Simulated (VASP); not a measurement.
# Where the states of GaCuSe₂ lie

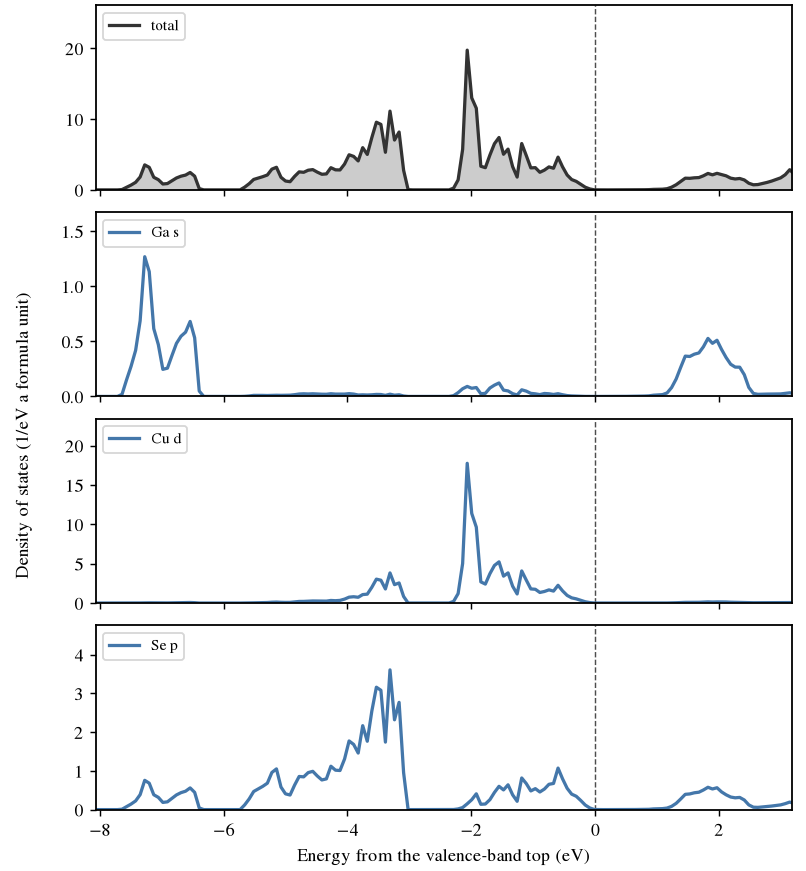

GaCuSe₂, tetragonal, space group I4̄2d (No. 122), with a = 5.594 Å and c = 11.102 Å. Calculated in VASP with the PBE-D3(BJ) functional (8 × 8 × 8 k-points). The cell was relaxed with PBE-D3(BJ). Zero is the top of the valence band.

On the mesh of the run the filled and the empty states are 0.18 eV apart. The filled states reach without a break from zero down to about −2.3 eV and hold 10 electrons a formula unit; taken together they are mostly Cu d (about 70 %). The next group, from −5.7 to −3.1 eV, holds 10 electrons: a mix of Se p (35 %) and Cu d (20 %). The next group, from −7.6 to −6.4 eV, holds 2 electrons. The run's other 14 electrons a formula unit lie deeper. PBE as a rule gives too small a gap, so the measured one is probably larger. Just above the gap the states are so sparse that the curve seems empty up to about 1.2 eV. The curves by orbital and the shares of the total count only what lies inside spheres round the atoms; the rest lies between them. The run leaves out spin–orbit coupling, which splits some of these states by up to a few tenths of an eV.

The run (VASP, SCF and DOS, PBE+D3(BJ), GaCuSe2, 8 atoms, k-mesh 8×8×8, cutoff 400 eV) took 6.2 min on 4 MPI ranks of AMD EPYC 7R43 (Zen 3), shared host.
